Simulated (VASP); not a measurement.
# The band structure of ZnO by PBE and TB-mBJ

Zincite (ZnO) in the hexagonal space group P6₃mc; a = 3.289 Å and c = 5.302 Å. The same cell and path were run with PBE and TB-mBJ in VASP. Each set has its zero at its own valence-band top.

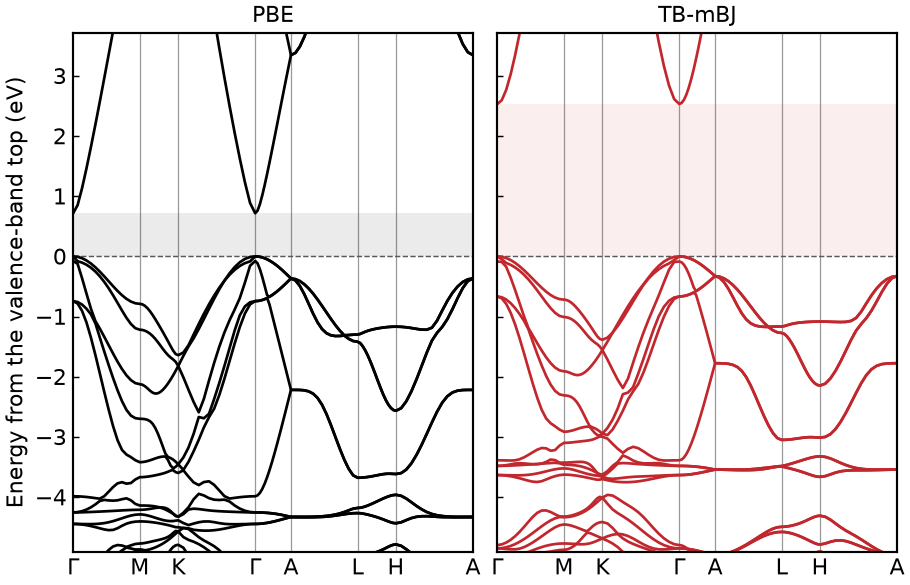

| functional | gap on the path (eV) | smallest vertical gap (eV) | valence top | conduction bottom |
| --- | --- | --- | --- | --- |
| PBE | 0.72 | 0.72 | Γ | Γ |
| TB-mBJ | 2.53 | 2.53 | Γ | Γ |

TB-mBJ gives the widest gap on this path, 2.53 eV, and PBE the narrowest, 0.72 eV: 1.81 eV apart. Both band edges stay at the same points.

Unless a measurement is named, the values are calculated.

What the underlying runs cost (VASP, SCF and bands, ZnO, 4 atoms, k-mesh 8×8×4, cutoff 520 eV), all on 4 MPI ranks of AMD EPYC 7R43 (Zen 3), shared host:

| level | wall time |
| --- | --- |
| PBE | 67 s |
| TB-mBJ | 1.8 min |
